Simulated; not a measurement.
# V_Al in AlH3 (R-3c), charge 0, part 2 of 2

Wanted: the geometry of V_Al at charge 0 in AlH3 (R-3c), and the states that it brings. We take a cell of 64 host atoms with 1 Al taken out.

Plane-wave PAW DFT, PBEsol; relaxation and single points of a defect supercell.

So far: Set-up; Relaxation, PBEsol.

**2. Relaxation, PBEsol (continued)**

Level of this step: plane-wave PAW DFT, PBEsol; relaxation of all atoms of a defect supercell.

Relaxation path (22 of 51):

```tsv
step	energy less that of the first step (eV)	largest force component (eV/Å)
1	0.0000	0.9450
3	-1.0958	0.3350
6	-1.6319	0.3838
8	-1.8764	0.8847
11	-2.3154	1.2189
13	-2.5241	0.4056
15	-2.7438	0.7946
18	-3.2930	0.6032
20	-3.4207	0.4886
22	-3.5138	0.1570
25	-3.6095	0.2158
27	-3.6949	0.2880
30	-3.6803	0.2539
32	-3.7433	0.0351
34	-3.7436	0.3307
37	-3.7105	0.2995
39	-3.7541	0.0328
41	-3.7423	0.1232
44	-3.7572	0.0190
46	-3.7570	0.0155
49	-3.7575	0.0109
51	-3.7575	0.0038
```

Relaxation steps 11, 30, 34, 37, 41, 45, 46 were tried and not accepted.

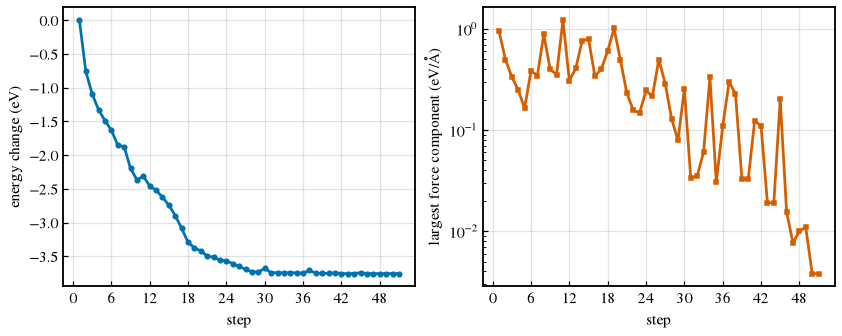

Energy and largest force along the relaxation.

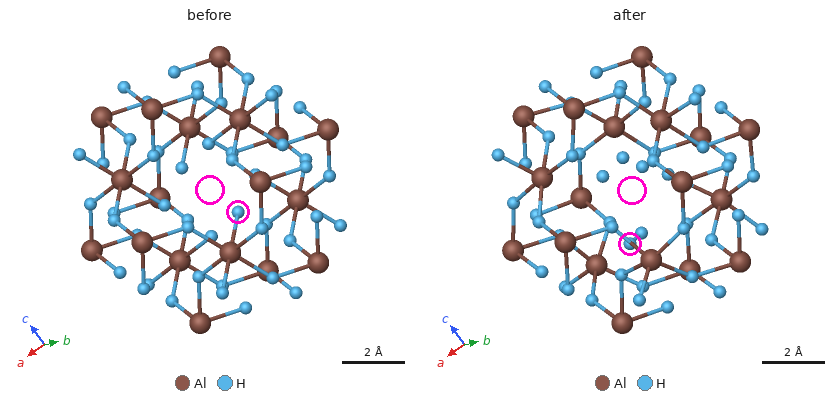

Before and after: the atoms that start within 5 Å of the centre. H56, which moves most, is ringed if it is among them. A ring with no atom in it marks the empty centre.

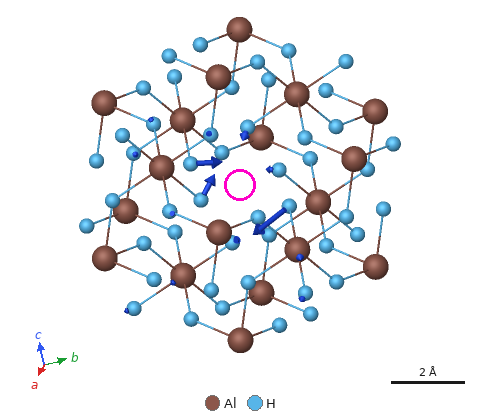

Displacements in the relaxation from the typed sites near the centre, scaled, the mean shift taken out; the longest in the cell stands for 2.19 Å. A ring marks the centre wherever it is empty.

The atoms that moved most (Å, from the sites as typed, ahead of the random displacement, the mean shift of all atoms taken out):

```tsv
atom	dx	dy	dz	length
H56	1.552	0.173	-1.538	2.192
H13	-1.154	0.510	-0.083	1.265
H43	-0.921	-0.592	0.154	1.105
H28	0.392	0.311	0.168	0.528
H23	0.275	-0.191	-0.108	0.352
H38	-0.264	-0.030	-0.199	0.332
Al49	0.097	0.224	0.220	0.328
H53	0.227	0.132	0.095	0.279
```

The largest force component ends at 0.0038 eV/Å, within the tolerance of 0.01 eV/Å. The energy fell by 3.76 eV, counted from the randomly displaced start.

Neighbours of the ideal centre at the end:

```tsv
atom	distance (Å)
H13	1.383
H43	1.400
H28	1.498
H23	1.578
H38	1.734
H56	1.775
H27	3.005
H52	3.020
H21	3.047
H39	3.077
```

Among the atoms that came to bonding distance: H23–H13 0.89 Å (from 2.46); H28–H43 0.89 Å (from 2.46); H56–H38 0.78 Å (from 2.42).

**3. Levels and charges at this geometry**

Defect states can disperse in a cell of this size, so the energy is taken again at a 2×2×2 shifted mesh, on the relaxed structure. This run also reports how far each state near the gap is spread, and the spin density at the nuclei.

The sampling is now a 2×2×2 shifted mesh.

q0_M3.point/input.yaml reads:

```yaml
crystal:
  checkpoint: "../q0_M3.relax_smeared.run"
  host: checkpoint
basis:
  ecutwfc: 420
  xc_grid: 2
hamiltonian:
  xc: pbesol
kpoints:
  mp_grid: { grid: [2, 2, 2], shift: [0.5, 0.5, 0.5] }
magnetization:
  spin_polarized: true
  initial_magnetization: 3
  spin_locking: { lock_magnetization: hard }
scf:
  occupations: { method: fermi_dirac, width: 0.01 }
  max_iter: 100
output:
  forces: true
  eigenvalues: true
  charged_corrections:
    epsilon: [4.97, 4.97, 5.17]
    static_epsilon: [11.61, 11.61, 14.44]
    defect_position: [0.5, 0.5, 0.5]
  eigenstates: { localisation: true }
  populations: true
  efg: {}
checkpoint:
  read: "../q0_M3.relax_smeared.run"
  write: "../q0_M3.point.run"
  compress: false
  write_wavefunctions: false
  write_every: 100000
```

Command:

```
$ dft run input.yaml --threads 2 --pin off --max-ram 3768MiB --backend cpu --events-out ev --progress --plain --runs-dir out
```

Numbers of over 12 decimals in the logs are rounded to 6 here.

The log of the run:

```text
[...]
crystal.checkpoint: the structure is that of <dir>, a `relax` run, at its step 51: its result, under pbesol at a charge of 0 e; 63 atoms read, 0 with a starting moment; crystal.structure_sha256 for this input is
[...]
Crystal: 63 atoms, lattice volume = 513.518 Å³
Basis set: ecut = 420 eV, 10017 PW (Γ), exchange–correlation on 128×128×128 points (8 copies of the dense FFT grid, shifted against one another)
Bands: 111, of which v1, the nominal top of the filled ones, is band 47 counted from 1 (46 counted from 0)
Symmetry: 1 space group operations
[...]
k-points: 4 of 8 (time reversal used)
[...]
Starting moments: Σ|m| = 3 μB on 63 of 63 sites; this step starts from the density that it was given
[...]
SCF iter   7: F=-8613.686101 eV  HF=-8613.686101 eV  |F-HF|=1.03e-8  |Δ(HF+E_count)|=   2.60e-7  Δρ=6.27e-7 (↑6.27e-7 ↓5.19e-7)  dr2=1.18e-8  dr2_m=3.52e-10  M=3.000 μB ∫|m|=3.022 μB  ethr=1.08e-10  ⟨swp⟩=11.9  Hψ=5658  notcnv=0
SCF 1 converged in 7 iterations: F = -8613.686101 eV  dr2 = 1.18e-8
[...]
SCF converged after 7 iterations
Stability checked in part: among states of this total moment the steps that led to this state did not find it unstable. No probe was made; neither looks for a lower state of another moment (fixed_total_moment; see scf.lower_state_search)
Magnetization: 3.0000 μB (48.0000 up, 45.0000 down)
Absolute magnetization: 3.0223 μB (∫|ρ↑−ρ↓|, with the PAW one-centre terms)
[...]
Per-site moments (μB) at R_I (Å): [(0.012450, 0.714217), (0.010695, 0.700942), (0.00316928, 0.714299), [... 60 left out ...]
Free energy (F): -8613.686101 eV
[...]
Internal energy: -8613.685027 eV  (E = F + TS)
E sigma→0 (E₀):  -8613.685564 eV
Entropy (-TS):   -0.001074 eV (-0.017 meV/atom)
Fermi energy:    4.242875 (↑ 4.751556, ↓ 2.473657) eV
[...]
--- Forces (eV/Å), atoms counted from 1 ---
  atom   1  Al     0.03088101     0.03656507    -0.13287482
  atom   2  Al    -0.00141787     0.02364834    -0.00280094
  [... 10 atoms left out ...]
  atom  13  H     -0.02221764     0.13664734     0.05753854
  [... 7 atoms left out ...]
  atom  21  H     -0.05628937    -0.13772417    -0.01159977
  [... 1 atom left out ...]
  atom  23  H      0.08411069    -0.06957187     0.12512706
  [... 3 atoms left out ...]
  atom  27  H      0.03300853    -0.09167595     0.06550390
  atom  28  H      0.10913817     0.03602294    -0.04816412
  [... 9 atoms left out ...]
  atom  38  H      0.02323887    -0.02424003     0.09361132
  atom  39  H     -0.03222965     0.02823681     0.00900091
  [... 3 atoms left out ...]
  atom  43  H     -0.11266313     0.04497701    -0.07003715
  [... 8 atoms left out ...]
  atom  52  H     -0.03078484     0.06360081     0.00194950
  [... 3 atoms left out ...]
  atom  56  H     -0.02412409    -0.07209086    -0.01071757
  [... 7 atoms left out ...]
  max |Σ_I F_I| component: 2.31e-5 eV/Å
--- PAW observables at the nuclei: V_zz in 10²¹ V/m², potentials from the cell's mean, atoms counted from 1 ---
  [... 24 lines on atoms farther from the defect left out ...]
  atom  13  H  V_zz =    +1.391850   η = 0.1347   by run symmetry: allowed
            electrostatic potential = -36.964025 V   contact ρ = 2.662716 e/Å³   contact ρ_s (e/Å³): all electrons +0.256306, valence +0.257146
  [... 14 lines on atoms farther from the defect left out ...]
  atom  21  H  V_zz =    +1.065649   η = 0.2629   by run symmetry: allowed
[...]
atom  23  H  V_zz =    +1.600135   η = 0.0208   by run symmetry: allowed
[...]
atom  27  H  V_zz =    +1.020587   η = 0.2667   by run symmetry: allowed
[...]
atom  28  H  V_zz =    +1.526145   η = 0.0334   by run symmetry: allowed
[...]
atom  38  H  V_zz =    +2.498568   η = 0.1373   by run symmetry: allowed
[...]
atom  39  H  V_zz =    +1.049001   η = 0.2601   by run symmetry: allowed
[...]
atom  43  H  V_zz =    +1.385263   η = 0.1501   by run symmetry: allowed
[...]
atom  52  H  V_zz =    +0.878242   η = 0.3397   by run symmetry: allowed
[...]
atom  56  H  V_zz =    +2.492752   η = 0.1162   by run symmetry: allowed
[...]
--- Band table (eV; the first three rows and the last of 8) ---
[...]
[... further k-points left out ...]
--- Löwdin populations: 63 sites ---
  site symbol       q [e]    m [muB]
     0     Al      2.3778     0.0703
     1     Al      2.3791     0.0724
  [... 10 atoms left out ...]
    12      H      1.0069     0.1334
  [... 7 atoms left out ...]
    20      H      1.1937     0.0076
  [... 1 atom left out ...]
    22      H      1.0427     0.0970
  [... 3 atoms left out ...]
    26      H      1.1855     0.0096
    27      H      1.0314     0.1026
  [... 9 atoms left out ...]
    37      H      0.9424     0.0038
    38      H      1.1917     0.0019
  [... 3 atoms left out ...]
    42      H      1.0168     0.1318
  [... 8 atoms left out ...]
    51      H      1.1902     0.0003
  [... 3 atoms left out ...]
    55      H      0.9302     0.0055
  [... 7 atoms left out ...]
  spilling = 0.009814 (of n_electrons = 93.000000)
```

Run time: 62 s. Hardware: 2 threads of Arm Neoverse V1, shared host; peak memory 1.2 GiB; 2 min of CPU time.

Reading the cycles: dr2 is the Hartree energy of the density residual (eV), the measure of convergence; HF is the Harris–Foulkes estimate of the energy, which meets the free energy F at convergence.

Under PBEsol at a 2×2×2 shifted mesh the largest force component on this structure is 0.31 eV/Å, so it isn't at rest in these settings.

From eigenstates.tsv, first k-point; energies on the run's zero. The participation number counts the atoms that a state is spread over, of 63; bands count from 0.

```tsv
spin	band	energy (eV)	occupation	participation	largest share on	share
down	39	0.551	1.00	36.3	H22	0.06
down	40	0.638	1.00	33.4	H63	0.06
down	41	0.675	1.00	32.0	H6	0.08
down	42	0.952	1.00	36.5	H35	0.05
down	43	0.973	1.00	24.4	H4	0.08
down	44	0.997	1.00	28.8	H3	0.09
down	45	4.138	0.00	26.6	H13	0.10
down	46	4.230	0.00	26.7	H43	0.10
down	47	4.344	0.00	46.9	Al49	0.04
down	48	4.957	0.00	57.6	Al2	0.03
down	49	5.102	0.00	51.7	Al49	0.04
up	42	0.884	1.00	34.5	H44	0.06
up	43	0.920	1.00	25.1	H61	0.09
up	44	0.943	1.00	26.1	H3	0.09
up	45	3.364	1.00	20.4	H13	0.12
up	46	3.481	1.00	21.2	H43	0.12
up	47	4.136	1.00	46.2	Al49	0.05
up	48	4.780	0.06	58.6	Al2	0.03
up	49	4.877	0.00	52.0	Al49	0.05
up	50	5.017	0.00	55.1	Al49	0.03
up	51	5.343	0.00	53.5	Al33	0.04
up	52	5.486	0.00	54.8	H21	0.03
```

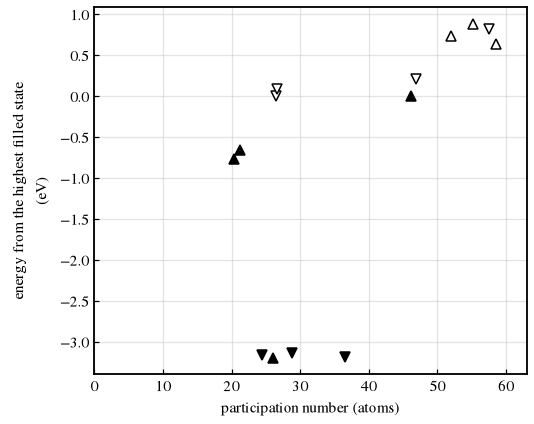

States next to the filling edge at the first k-point: energy against spread. Filled marks are occupied, open marks empty; triangles up and down are the spins.

Under PBEsol at the first k-point of a 2×2×2 shifted mesh, the highest filled state is spin up, spread over 46 of 63 atoms, and the lowest empty one, 0.00 eV above it, is spin down, spread over 27 of 63 atoms.

Valence electrons by atom (Löwdin), nearest atoms first, with the excess over far atoms of the same element, which can also hold differences between inequivalent host sites (the log counts sites from 0):

```tsv
atom	distance from the centre (Å)	electrons	excess
H13	1.38	1.007	-0.188
H43	1.40	1.017	-0.178
H28	1.50	1.031	-0.163
H23	1.58	1.043	-0.152
H38	1.73	0.942	-0.252
H56	1.77	0.930	-0.265
H27	3.00	1.185	-0.009
H52	3.02	1.190	-0.005
```

The atoms' spheres hold 0.68 of the 3 μB, none over 0.03 μB.

Contact couplings A = (2/3) μ0 ge μB gN μN ρs / (2S h), for each element's most abundant magnetic isotope:

```tsv
atom	isotope	distance from the centre (Å)	contact spin density (e/Å³)	A (MHz)
Al9	27Al	3.17	3.10	178.5
Al25	27Al	3.19	3.00	172.8
Al17	27Al	3.22	2.93	168.7
Al41	27Al	3.28	2.70	155.5
Al49	27Al	3.50	2.43	140.0
Al18	27Al	4.33	2.10	120.7
Al26	27Al	4.64	2.02	116.3
Al10	27Al	4.33	1.99	114.7
Al34	27Al	4.32	1.99	114.4
Al57	27Al	5.37	1.88	108.3
```

From the caveats of place-levels on the PBEsol run of this state at a 2×2×2 shifted mesh, each cut to its opening words:

- charge 0 (3 μB): its alignment with the host at atomic sites is doubtful: the mean over the far sites moves by +0.0627 eV from their farther parts to their nearer, more than [...]
- charge 0 (3 μB): its sublattices stand up to 0.0301 Å off the host's, which by the two runs' forces adds about -0.02 eV to its energy against the host's, and moves the band [...]
- charge 0 (3 μB): its displacements don't fall off away from the defect: farther atoms stand 0.054 Å off the host's places
- charge 0 (3 μB): its moments are held at its close (magnetization.spin_locking), by a field of 0.495 eV a Bohr magneton, and its energy and levels are of the state that this [...]

**4. Outcome**

| Quantity | Value |
| --- | --- |
| charge | 0 |
| total moment | 3.00 μB, locked in the input |
| energy over the lowest state of this charge, uncorrected | 2.10 eV |
| energy gained in the first finished relaxation of this state as set up | 3.76 eV, from the randomly displaced start |
| largest displacement from the ideal sites | 2.19 Å |
| atoms nearest to the centre | H 1.38, H 1.40, H 1.50, H 1.58, H 1.73, H 1.77 Å |
| highest filled state at the first k-point | spin up, spread over 46 of 63 atoms |
| lowest empty state at the first k-point | 0.00 eV above it, spin down, spread over 27 of 63 atoms |

What this shows: At charge 0 the cell relaxes by 3.76 eV from its start (a figure that depends in part on that start) in its first finished relaxation; after the last one (PBEsol) atoms stand up to 2.19 Å from the ideal sites; at the first k-point the highest filled state is spread over 46 of 63 atoms and the lowest empty one lies 0.00 eV above it. place-levels (PBEsol) holds charge 0 at 1 μB (lowest) and 3 μB (2.10 eV over the lowest), and puts (+1/0) at 2.43 eV (with band filling) (no change of the lowest state) and (0/−1) at 2.16 eV (with band filling) (no change of the lowest state) above the valence top, with a gap of 2.33 eV. Another run of this charge, with another spin or start, lies 2.10 eV lower under PBEsol at a 2×2×2 shifted mesh, so this is not the ground state. The energy fell by 3.758 eV from the randomly displaced start; against the sites as typed, H56 ends farthest off, by 2.19 Å, once the mean shift is taken out. Under PBEsol the spin or a carrier reads as spread out; as far as it is, those hyperfine couplings shrink as the cell grows and aren't those of a centre alone. Fixed occupations did not converge here, and a width of 0.01 eV did. Keep in mind: the images are only 8.7 Å apart; PBEsol makes the gap too small and tends to spread out bound carriers; force components of up to 0.31 eV/Å remain in a run at the final settings.

[Logs are printed without paths, hosts, clocks, repeated set-up lines and the standing remarks that a program may print on its own settings, such as how far it seeks lower states.]

[Hosts, paths, dates, database ids (printed as entryN), source tags and the programs' standing remarks are cut or masked in the printed files.]

[A defect's name tells the site on which it was built; relaxed atoms can leave that site.]

[For some hosts the program warned that the k-mesh of the response run may be too coarse for force constants and the static dielectric constant; such warnings are not shown here.]
